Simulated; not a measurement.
Geometry relaxation, with input and output: CH6FOSi (charge −1)

The run: geometry relaxation of CH6FOSi, charge −1. Method and program: RKS PBE0-D4/def2-TZVPD.

Figures and captions count atoms from 1; the log counts them from 0 in places.

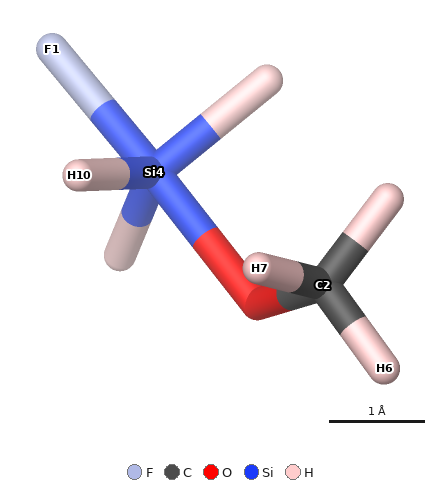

The structure as given in the input (stick view, seen at a tilt; atoms are numbered from 1 in the order of the input). Bond lengths as drawn: C–H 1.12 to 1.13 Å, C–O 1.38 Å, F–Si 1.80 Å, H–Si 1.52 to 1.53 Å and O–Si 1.85 Å.

Results in brief:

| quantity | value |
| --- | --- |
| outcome | converged |
| total energy | −13772.5100 eV |
| mean-field energy | −13772.3538 eV |
| dispersion energy | −0.1561 eV |
| SCF solution under orbital rotations | stable |
| largest force (length of the vector) at the end | 0.001 eV/Å |
| hardware | 4 threads of Intel Xeon, 31 GiB of memory available, shared host |
| wall time | 16 s (CPU time 56 s) |
| peak memory | 0.55 GiB |

The input:
```yaml
crystal:
  periodic: [false, false, false]
  atoms:
    - {symbol: F, position_ang: [-1.179304, -0.474046, -2.643132]}
    - {symbol: C, position_ang: [0.375952, 0.205920, 1.489460]}
    - {symbol: O, position_ang: [0.954107, 0.229762, 0.234233]}
    - {symbol: Si, position_ang: [-0.165188, -0.135424, -1.196078]}
    - {symbol: H, position_ang: [-0.473738, 0.939071, 1.595727]}
    - {symbol: H, position_ang: [1.126426, 0.459992, 2.278118]}
    - {symbol: H, position_ang: [-0.054032, -0.801195, 1.756962]}
    - {symbol: H, position_ang: [1.041251, 0.057669, -2.093277]}
    - {symbol: H, position_ang: [-1.092622, 1.017924, -0.810967]}
    - {symbol: H, position_ang: [-0.532851, -1.499673, -0.611247]}
basis:
  gaussian: {orbitals: def2-TZVPD}
total_charge: -1
hamiltonian: {xc: pbe0, dispersion: d4}
relax: {f_tol: 0.005, max_steps: 200}
```

Command:
```bash
dft run in.yaml --threads 4 --pin off --events-out ev --progress --plain --max-ram 9574MiB
```

Log:
```
Functional definition: PBE0
  name "PBE0"
  cite "Adamo & Barone, J. Chem. Phys. 110, 6158 (1999) doi:10.1063/1.478522"
  cite "Perdew, Burke & Ernzerhof, Phys. Rev. Lett. 77, 3865 (1996) doi:10.1103/PhysRevLett.77.3865"
  parent pbe
  parameter a = 0.25
  parameter kappa = 0.804
  parameter beta = 0.06672455060314922
  exchange = (1 - a)*pbe_x(kappa = kappa, mu = beta*pi^2/3) + a*exact_x
  correlation = pbe_c(beta = beta)
1157 factors; their error is unknown
mean field evaluation 1: about -13770.9035 eV, gradient 2.5e1 eV
mean field evaluation 2: about -13769.9675 eV, gradient 3.4e1 eV
mean field evaluation 4: about -13772.2594 eV, gradient 2.2e0 eV
mean field evaluation 8: about -13772.2697 eV, gradient 3.1e-2 eV
mean field evaluation 16: about -13772.2784 eV, gradient 9.3e-6 eV
mean field -13772.27841600 eV, -506.1218966022 hartree, gradient 9.4e-6 eV, S^2 0.000000; 0 other end points of the search recorded, 0 dependent functions left out
the calculation of the forces begins
reference -13772.27845806 eV, -506.1218981480 hartree; 22, 22 occupied and 192, 192 virtual orbitals, 1157 factors
relax step   1: F+E_penalty+E_count = -13772.43240571 eV  Δ(F+E_penalty+E_count) = +0.000e0 eV  max|allowed force component| = 7.413e-1 eV/Å  Δτ_max = 0.0000 Å  (28 SCF iters, accepted)
these checks for a lower state are left out or cut short: starts, cluster_reference, orbital_swaps, neighbouring_geometries, increment
1157 factors; their error is unknown
mean field -13772.33042648 eV, -506.1238079522 hartree, gradient 2.6e-5 eV, S^2 0.000000; 0 other end points of the search recorded, 0 dependent functions left out
the calculation of the forces begins
reference -13772.33046834 eV, -506.1238094906 hartree; 22, 22 occupied and 192, 192 virtual orbitals, 1157 factors
relax step   2: F+E_penalty+E_count = -13772.48541163 eV  Δ(F+E_penalty+E_count) = -5.301e-2 eV  max|allowed force component| = 5.093e-1 eV/Å  Δτ_max = 0.0377 Å  (32 SCF iters, accepted)
these checks for a lower state are left out or cut short: starts, cluster_reference, orbital_swaps, neighbouring_geometries, increment
1157 factors; their error is unknown
mean field -13772.35262531 eV, -506.1246237443 hartree, gradient 2.5e-5 eV, S^2 0.000000; 0 other end points of the search recorded, 0 dependent functions left out
the calculation of the forces begins
reference -13772.35266692 eV, -506.1246252733 hartree; 22, 22 occupied and 192, 192 virtual orbitals, 1157 factors
relax step   3: F+E_penalty+E_count = -13772.50871828 eV  Δ(F+E_penalty+E_count) = -2.331e-2 eV  max|allowed force component| = 7.870e-2 eV/Å  Δτ_max = 0.0516 Å  (31 SCF iters, accepted)
these checks for a lower state are left out or cut short: starts, cluster_reference, orbital_swaps, neighbouring_geometries, increment
1157 factors; their error is unknown
mean field evaluation 32: about -13772.3432 eV, gradient 6.2e-1 eV
mean field -13772.35362090 eV, -506.1246603314 hartree, gradient 2.5e-5 eV, S^2 0.000000; 0 other end points of the search recorded, 0 dependent functions left out
the calculation of the forces begins
reference -13772.35366250 eV, -506.1246618601 hartree; 22, 22 occupied and 192, 192 virtual orbitals, 1157 factors
relax step   4: F+E_penalty+E_count = -13772.50983106 eV  Δ(F+E_penalty+E_count) = -1.113e-3 eV  max|allowed force component| = 3.022e-2 eV/Å  Δτ_max = 0.0093 Å  (33 SCF iters, accepted)
these checks for a lower state are left out or cut short: starts, cluster_reference, orbital_swaps, neighbouring_geometries, increment
1157 factors; their error is unknown
mean field -13772.35382255 eV, -506.1246677421 hartree, gradient 2.5e-5 eV, S^2 0.000000; 0 other end points of the search recorded, 0 dependent functions left out
the calculation of the forces begins
reference -13772.35386416 eV, -506.1246692711 hartree; 22, 22 occupied and 192, 192 virtual orbitals, 1157 factors
relax step   5: F+E_penalty+E_count = -13772.50993248 eV  Δ(F+E_penalty+E_count) = -1.014e-4 eV  max|allowed force component| = 8.819e-3 eV/Å  Δτ_max = 0.0091 Å  (33 SCF iters, accepted)
these checks for a lower state are left out or cut short: starts, cluster_reference, orbital_swaps, neighbouring_geometries, increment
1157 factors; their error is unknown
mean field -13772.35380660 eV, -506.1246671558 hartree, gradient 2.5e-5 eV, S^2 0.000000; 0 other end points of the search recorded, 0 dependent functions left out
the calculation of the forces begins
reference -13772.35384820 eV, -506.1246686846 hartree; 22, 22 occupied and 192, 192 virtual orbitals, 1157 factors
relax step   6: F+E_penalty+E_count = -13772.50994687 eV  Δ(F+E_penalty+E_count) = -1.439e-5 eV  max|allowed force component| = 6.332e-3 eV/Å  Δτ_max = 0.0038 Å  (32 SCF iters, accepted)
these checks for a lower state are left out or cut short: starts, cluster_reference, orbital_swaps, neighbouring_geometries, increment
1157 factors; their error is unknown
mean field -13772.35380291 eV, -506.1246670203 hartree, gradient 2.5e-5 eV, S^2 0.000000; 0 other end points of the search recorded, 0 dependent functions left out
the calculation of the forces begins
reference -13772.35384451 eV, -506.1246685491 hartree; 22, 22 occupied and 192, 192 virtual orbitals, 1157 factors
relax step   7: F+E_penalty+E_count = -13772.50994939 eV  Δ(F+E_penalty+E_count) = -2.516e-6 eV  max|allowed force component| = 1.106e-3 eV/Å  Δτ_max = 0.0017 Å  (33 SCF iters, accepted)
1157 factors; their error is unknown
mean field evaluation 64: about -13772.3538 eV, gradient 3.2e-3 eV
```

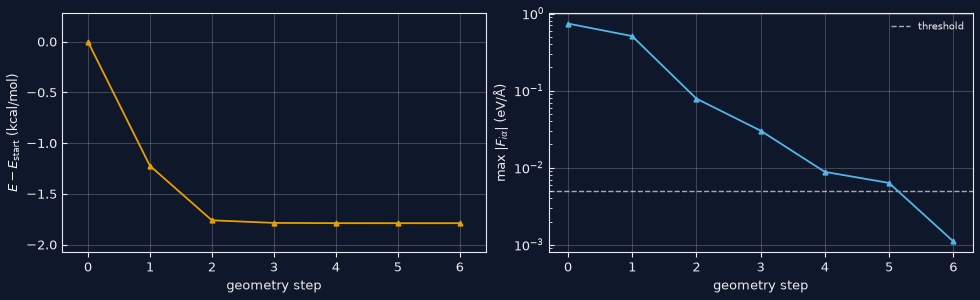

Progress of the relaxation, step by step (the first geometry is step 0 here and step 1 in the log).

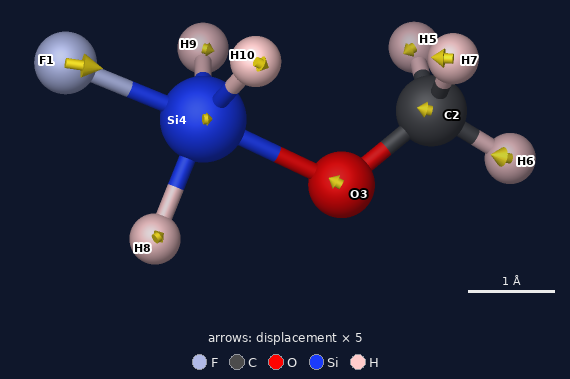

The starting structure with the displacements as yellow arrows, magnified 5 times (ball-and-stick view, seen at a tilt). The two geometries are laid on each other by the best rigid fit. Over 6 geometry steps the energy falls by 1.79 kcal/mol. Largest force component: 0.74 eV/Å at the start, 0.0011 eV/Å at the end. The largest move after the best rigid fit is that of F1, 0.090 Å. By element the largest moves are F 0.090 Å, H 0.055 Å, C 0.036 Å, O 0.035 Å, Si 0.023 Å. Distances before and after: F1–Si4 1.799 → 1.733 Å, O3–Si4 1.853 → 1.798 Å, C2–H5 1.127 → 1.109 Å, C2–H6 1.118 → 1.102 Å. (Atoms are counted from 1 in the order of the input.)

```
mean field -13772.35380291 eV, -506.1246670203 hartree, gradient 2.5e-5 eV, S^2 0.000000; 1 other end points of the search recorded, 0 dependent functions left out
the calculation of the forces begins
reference -13772.35384451 eV, -506.1246685491 hartree; 22, 22 occupied and 192, 192 virtual orbitals, 1157 factors
Total energy: -13772.50999099 eV, -506.1304068262 hartree
Atom 0 at    -1.144453    -0.469267    -2.559889 Å, force     0.000017    -0.000222    -0.000273 eV/Å
Atom 1 at     0.360599     0.201331     1.457373 Å, force     0.000311     0.000304     0.001106 eV/Å
Atom 2 at     0.930723     0.228327     0.208561 Å, force    -0.000478    -0.000802    -0.000526 eV/Å
Atom 3 at    -0.160473    -0.132666    -1.173474 Å, force     0.000516     0.000603    -0.000116 eV/Å
Atom 4 at    -0.464697     0.934267     1.565781 Å, force     0.000016    -0.000122    -0.000149 eV/Å
Atom 5 at     1.108306     0.435836     2.232044 Å, force     0.000003    -0.000025     0.000177 eV/Å
Atom 6 at    -0.071678    -0.788798     1.708065 Å, force    -0.000068     0.000215    -0.000529 eV/Å
Atom 7 at     1.032272     0.064356    -2.068280 Å, force    -0.000502    -0.000009     0.000105 eV/Å
Atom 8 at    -1.078557     1.011992    -0.787418 Å, force    -0.000110     0.000227    -0.000043 eV/Å
Atom 9 at    -0.512042    -1.485378    -0.582964 Å, force     0.000295    -0.000169     0.000248 eV/Å
Dipole moment:     0.076571     0.061576     0.539357 e Å
```

Trajectory as extended XYZ (Å, eV, eV/Å), 7 frames, from step=1 to step=7:
```
10
Properties=species:S:1:pos:R:3:forces:R:3 step=1 energy=-13772.43241
F    -1.1793   -0.4740   -2.6431    0.5255   0.1733   0.7413
C     0.3760    0.2059    1.4895   -0.1478  -0.0281   0.0546
O     0.9541    0.2298    0.2342   -0.5954  -0.1417  -0.1359
Si   -0.1652   -0.1354   -1.1961   -0.1321  -0.0348  -0.0687
H    -0.4737    0.9391    1.5957    0.4034  -0.3253  -0.0686
H     1.1264    0.4600    2.2781   -0.3112  -0.1097  -0.3586
H    -0.0540   -0.8012    1.7570    0.2136   0.4555  -0.1434
H     1.0413    0.0577   -2.0933   -0.2434  -0.0370   0.1851
H    -1.0926    1.0179   -0.8110    0.1988  -0.2219  -0.0836
H    -0.5329   -1.4997   -0.6112    0.0886   0.2697  -0.1222
10
Properties=species:S:1:pos:R:3:forces:R:3 step=2 energy=-13772.48541
F    -1.1704   -0.4708   -2.6067    0.3487   0.1176   0.5093
C     0.3687    0.2031    1.4720   -0.0366  -0.0027   0.0739
O     0.9507    0.2294    0.2270   -0.3656  -0.1016  -0.2514
Si   -0.1639   -0.1338   -1.1799   -0.0398  -0.0210  -0.1578
H    -0.4699    0.9307    1.5737    0.1249  -0.1057  -0.0252
H     1.1098    0.4521    2.2555   -0.0962  -0.0330  -0.0976
H    -0.0567   -0.7944    1.7311    0.0629   0.1449  -0.0498
H     1.0290    0.0577   -2.0717   -0.0376  -0.0067   0.0076
H    -1.0770    1.0128   -0.8002    0.0281  -0.0366  -0.0027
H    -0.5204   -1.4868   -0.6011    0.0113   0.0448  -0.0063
10
Properties=species:S:1:pos:R:3:forces:R:3 step=3 energy=-13772.50872
F    -1.1515   -0.4646   -2.5590    0.0333   0.0090   0.0415
C     0.3603    0.2002    1.4570    0.0142   0.0068   0.0441
O     0.9371    0.2263    0.2123   -0.0098  -0.0067  -0.0734
Si   -0.1569   -0.1316   -1.1722   -0.0320  -0.0106  -0.0462
H    -0.4713    0.9256    1.5591   -0.0204   0.0209  -0.0082
H     1.1001    0.4449    2.2357    0.0166   0.0030   0.0039
H    -0.0646   -0.7911    1.7120   -0.0103  -0.0284  -0.0049
H     1.0261    0.0582   -2.0741    0.0663   0.0142  -0.0110
H    -1.0680    1.0103   -0.7858   -0.0454   0.0705   0.0214
H    -0.5113   -1.4781   -0.5852   -0.0124  -0.0787   0.0328
10
Properties=species:S:1:pos:R:3:forces:R:3 step=4 energy=-13772.50983
F    -1.1490   -0.4654   -2.5568    0.0086   0.0025   0.0073
C     0.3604    0.2003    1.4555   -0.0002   0.0025   0.0302
O     0.9335    0.2264    0.2084   -0.0018  -0.0007   0.0016
Si   -0.1600   -0.1322   -1.1719    0.0050  -0.0016  -0.0286
H    -0.4705    0.9276    1.5591    0.0001   0.0030  -0.0028
H     1.1036    0.4432    2.2320    0.0033  -0.0004  -0.0032
H    -0.0659   -0.7915    1.7096    0.0002  -0.0027  -0.0033
H     1.0318    0.0606   -2.0672    0.0082   0.0013  -0.0163
H    -1.0721    1.0154   -0.7854   -0.0153   0.0107   0.0053
H    -0.5117   -1.4843   -0.5835   -0.0081  -0.0146   0.0098
10
Properties=species:S:1:pos:R:3:forces:R:3 step=5 energy=-13772.50993
F    -1.1437   -0.4675   -2.5617   -0.0034  -0.0012  -0.0007
C     0.3608    0.2010    1.4584   -0.0032  -0.0012  -0.0049
O     0.9295    0.2271    0.2089    0.0021   0.0002  -0.0045
Si   -0.1611   -0.1326   -1.1740    0.0088   0.0018  -0.0011
H    -0.4667    0.9315    1.5664    0.0008   0.0016  -0.0007
H     1.1091    0.4396    2.2311   -0.0003   0.0000   0.0049
H    -0.0682   -0.7898    1.7119    0.0007  -0.0008  -0.0010
H     1.0327    0.0629   -2.0681   -0.0027   0.0000   0.0049
H    -1.0780    1.0131   -0.7887   -0.0018   0.0008   0.0015
H    -0.5144   -1.4852   -0.5844   -0.0010  -0.0011   0.0015
10
Properties=species:S:1:pos:R:3:forces:R:3 step=6 energy=-13772.50995
F    -1.1445   -0.4687   -2.5602    0.0002  -0.0001   0.0000
C     0.3607    0.2012    1.4576    0.0004  -0.0002  -0.0037
O     0.9306    0.2279    0.2086    0.0004   0.0003   0.0015
Si   -0.1605   -0.1326   -1.1736   -0.0063  -0.0009   0.0056
H    -0.4655    0.9331    1.5654   -0.0002   0.0006   0.0006
H     1.1082    0.4372    2.2320   -0.0002  -0.0003   0.0000
H    -0.0703   -0.7893    1.7089   -0.0003  -0.0004   0.0005
H     1.0322    0.0638   -2.0680    0.0043   0.0008  -0.0033
H    -1.0781    1.0127   -0.7877    0.0010  -0.0015  -0.0004
H    -0.5128   -1.4852   -0.5831    0.0005   0.0015  -0.0006
10
Properties=species:S:1:pos:R:3:forces:R:3 step=7 energy=-13772.50995
F    -1.1445   -0.4693   -2.5599    0.0000  -0.0002  -0.0003
C     0.3606    0.2013    1.4574    0.0003   0.0003   0.0011
O     0.9307    0.2283    0.2086   -0.0005  -0.0008  -0.0005
Si   -0.1605   -0.1327   -1.1735    0.0005   0.0006  -0.0001
H    -0.4647    0.9343    1.5658    0.0000  -0.0001  -0.0001
H     1.1083    0.4358    2.2320    0.0000   0.0000   0.0002
H    -0.0717   -0.7888    1.7081   -0.0001   0.0002  -0.0005
H     1.0323    0.0644   -2.0683   -0.0005   0.0000   0.0001
H    -1.0786    1.0120   -0.7874   -0.0001   0.0002   0.0000
H    -0.5120   -1.4854   -0.5830    0.0003  -0.0002   0.0002
```
